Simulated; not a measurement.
# FH4PSi: a spread of methods and bases, part 2 of 2

Gaussian basis; the settings change from run to run. Earlier steps stand in the parts before.

### Step 9. B97M-V/ANO-RCC-VTZP

Set apart from the defaults: a point charge of 2.00 e beside it.

in.yaml

```yaml
crystal:
  periodic: [false, false, false]
  atoms:
    - {symbol: F, position_ang: [-2.086549, -0.130225, 0.202391]}
    - {symbol: Si, position_ang: [-0.623211, -0.187767, -0.448290]}
    - {symbol: P, position_ang: [0.891218, -0.211684, 1.207817]}
    - {symbol: H, position_ang: [-0.503981, -1.452887, -1.214880]}
    - {symbol: H, position_ang: [-0.508859, 0.976286, -1.360777]}
    - {symbol: H, position_ang: [0.943424, 1.204239, 1.310722]}
    - {symbol: H, position_ang: [1.949258, -0.265960, 0.257417]}
basis:
  gaussian: {orbitals: ANO-RCC-VTZP, point_charges: [{charge: 2.00, position_ang: [4.951, 0.387, 0.127]}]}
hamiltonian: {xc: {name: B97M-V}}
```

The run is started by

```console
$ dft run in.yaml --threads 2 --pin off --events-out ev --progress --plain --max-ram 4352MiB
```

Output:

```text
Functional definition: B97M-V
  name "B97M-V"
  cite "Mardirossian & Head-Gordon, J. Chem. Phys. 142, 074111 (2015) doi:10.1063/1.4907719"
  cite "Becke, J. Chem. Phys. 107, 8554 (1997) doi:10.1063/1.475007"
  cite "Vydrov & Van Voorhis, J. Chem. Phys. 133, 244103 (2010) doi:10.1063/1.3521275"
  # Of w^i u^j: cxij and so on, Table III.
  parameter cx00 = 1.000
  parameter cx01 = 1.308
  parameter cx02 = 1.901
  parameter cx10 = 0.416
  parameter cx11 = 3.070
  parameter css00 = 1.000
  parameter css02 = -1.855
  parameter css10 = -5.668
  parameter css32 = -20.497
  parameter css42 = -20.364
  parameter cos00 = 1.000
  parameter cos01 = 1.573
  parameter cos03 = -6.298
  parameter cos10 = 2.535
  parameter cos32 = -6.427
  parameter b = 6.0
  parameter c = 0.01
  gx(w, u) = cx00 + cx01*u + cx02*u^2 + (cx10 + cx11*u)*w
  gss(w, u) = css00 + css02*u^2 + css10*w + (css32*w^3 + css42*w^4)*u^2
  gos(w, u) = cos00 + cos01*u + cos03*u^3 + cos10*w + cos32*w^3*u^2
  exchange = spin_sum(e_x_unif_s*gx(b97_w, b97_u_x))
  correlation = spin_sum(e_c_pw_mod_same_spin*gss(b97_w, b97_u_same))
      + integral(e_c_pw_mod_opposite_spin*gos(b97_w_opposite, b97_u_opposite)) + vv10(b, c)
1131 factors; their error is unknown
mean field evaluation 1: about -19986.0737 eV, gradient 3.4e1 eV
mean field evaluation 2: about -19981.8997 eV, gradient 6.2e1 eV
mean field evaluation 4: about -19988.3718 eV, gradient 2.3e0 eV
mean field evaluation 8: about -19988.3504 eV, gradient 1.4e-1 eV
mean field evaluation 16: about -19988.3505 eV, gradient 1.4e-5 eV
mean field -19988.35045005 eV, -734.5583304489 hartree, gradient 1.4e-5 eV, S^2 0.000000; 0 other end points of the search recorded, 0 dependent functions left out
reference -19988.35057595 eV, -734.5583350755 hartree; 21, 21 occupied and 133, 133 virtual orbitals, 1131 factors
Total energy: -19988.35057595 eV, -734.5583350755 hartree
Relativity: scalar
```

It took 12 s on 2 threads of Arm Neoverse V1, shared host.

### Step 10. CAM-B3LYP/def2-SVP

This run has density fitting with cc-pVTZ-jkfit, finite nuclei.

in.yaml: that of step 9 with these lines changed.

```diff
@@ -11,3 +11,4 @@
 basis:
-  gaussian: {orbitals: ANO-RCC-VTZP, point_charges: [{charge: 2.00, position_ang: [4.951, 0.387, 0.127]}]}
-hamiltonian: {xc: {name: B97M-V}}
+  gaussian: {orbitals: def2-SVP, fitting: {mean_field: cc-pVTZ-jkfit}, nuclear_model: gaussian}
+hamiltonian: {xc: {name: CAM-B3LYP}}
+output: {forces: true}
```

The command is unchanged.

Output:

```text
Functional definition: CAM-B3LYP
  name "CAM-B3LYP"
  cite "Yanai, Tew & Handy, Chem. Phys. Lett. 393, 51 (2004) doi:10.1016/j.cplett.2004.06.011"
  cite "Iikura, Tsuneda, Yanai & Hirao, J. Chem. Phys. 115, 3540 (2001) doi:10.1063/1.1383587"
  cite "Becke, Phys. Rev. A 38, 3098 (1988) doi:10.1103/PhysRevA.38.3098"
  cite "Lee, Yang & Parr, Phys. Rev. B 37, 785 (1988) doi:10.1103/PhysRevB.37.785"
  cite "Vosko, Wilk & Nusair, Can. J. Phys. 58, 1200 (1980) doi:10.1139/p80-159"
  parameter alpha = 0.19
  parameter beta = 0.46
  parameter omega = 0.33/bohr
  parameter ac = 0.81
  # Exact exchange under (alpha + beta erf(omega r))/r, Becke's under what is left of 1/r.
  exchange = (1 - alpha - beta)*b88_x + beta*b88_x_sr(omega) + alpha*exact_x + beta*exact_x_lr(omega)
  correlation = (1 - ac)*vwn5_c + ac*lyp_c
441 factors; integrals over basis functions are off by at most 7.0e-2 eV
441 factors; integrals over basis functions are off by at most 4.6e-7 eV
mean field evaluation 1: about -19940.3621 eV, gradient 2.9e1 eV
mean field evaluation 2: about -19939.7044 eV, gradient 3.8e1 eV
mean field evaluation 4: about -19941.7516 eV, gradient 5.3e-1 eV
mean field evaluation 8: about -19941.7550 eV, gradient 4.2e-3 eV
mean field -19941.75498040 eV, -732.8459785228 hartree, gradient 4.1e-5 eV, S^2 0.000000; 0 other end points of the search recorded, 0 dependent functions left out
the calculation of the forces begins
reference -19941.75508487 eV, -732.8459823617 hartree; 21, 21 occupied and 49, 49 virtual orbitals, 441 factors
Total energy: -19941.75508487 eV, -732.8459823617 hartree
Atom 0 at    -2.086549    -0.130225     0.202391 Å, force    -0.705055     0.029508     0.319496 eV/Å
Atom 1 at    -0.623211    -0.187767    -0.448290 Å, force     0.504823    -0.053273    -0.329335 eV/Å
Atom 2 at     0.891218    -0.211684     1.207817 Å, force     0.026027    -0.035217     0.043123 eV/Å
Atom 3 at    -0.503981    -1.452887    -1.214880 Å, force     0.030691    -0.026731    -0.024487 eV/Å
Atom 4 at    -0.508859     0.976286    -1.360777 Å, force     0.045955     0.027322    -0.026886 eV/Å
Atom 5 at     0.943424     1.204239     1.310722 Å, force     0.001690     0.084808     0.048531 eV/Å
Atom 6 at     1.949258    -0.265960     0.257417 Å, force     0.095870    -0.026417    -0.030442 eV/Å
Dipole moment:     0.286885     0.105406    -0.196179 e Å
```

It took 1.1 s on 2 threads of Arm Neoverse V1, shared host.

Largest force 0.775 eV/Å, dipole 1.74 D.

### Step 11. The runs in one table

```csv
level,charge,multiplicity,geometry,functions,energy (eV),time
B97M-V/def2-mTZVP,0,1,relaxed,75,-19945.815,19 s
SPW92/def2-TZVP,0,3,shaken,129,-19858.215,4 s
wB97M-V/def2-TZVP,1,2,relaxed,129,-19939.548,17 s
revPBE/def2-TZVPD,0,1,relaxed,162,-19947.476,2.1 s
PBE-QIDH/x2c-TZVPPall,0,1,relaxed,171,-19978.466,2.7 s
PBE/aug-cc-pVTZ,0,1,relaxed,238,-19940.610,29 s
r2SCAN50/def2-SVPD,0,1,relaxed,103,-19938.994,3 s
B97M-V/ANO-RCC-VTZP,0,1,"relaxed, point charge",154,-19988.351,12 s
CAM-B3LYP/def2-SVP,0,1,relaxed,70,-19941.755,1.1 s
```

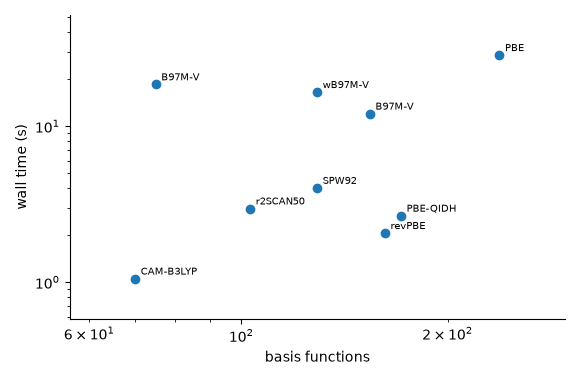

Wall time against the number of basis functions (shared host).

### Step 12. What came out

The summary covers parts 1 to 2.

```
                                         quantity                      value
                                             runs                          9
                                         quickest  CAM-B3LYP/def2-SVP, 1.1 s
                                          slowest      PBE/aug-cc-pVTZ, 29 s
spread of total energies, same state and geometry                    39.5 eV
                  dipole, same state and geometry             1.50 to 1.82 D
```

In words: Run time spans a factor of 27, from CAM-B3LYP/def2-SVP to PBE/aug-cc-pVTZ. The jobs differ in tasks and options as well as level. Total energies at one charge and spin differ by 39 eV between levels, so only differences within one level mean anything. Some of these runs are scalar-relativistic and others not, which shifts the totals of all-electron atoms past neon by eV; core potentials, where a basis has them, take the core out of the total altogether. At the PBE0-D4/def2-TZVP geometry and in the same state, runs without warnings or point charges leave forces up to 0.99 eV/Å (PBE/aug-cc-pVTZ). At that geometry and state the dipole changes by 22 % between the lowest and highest value.
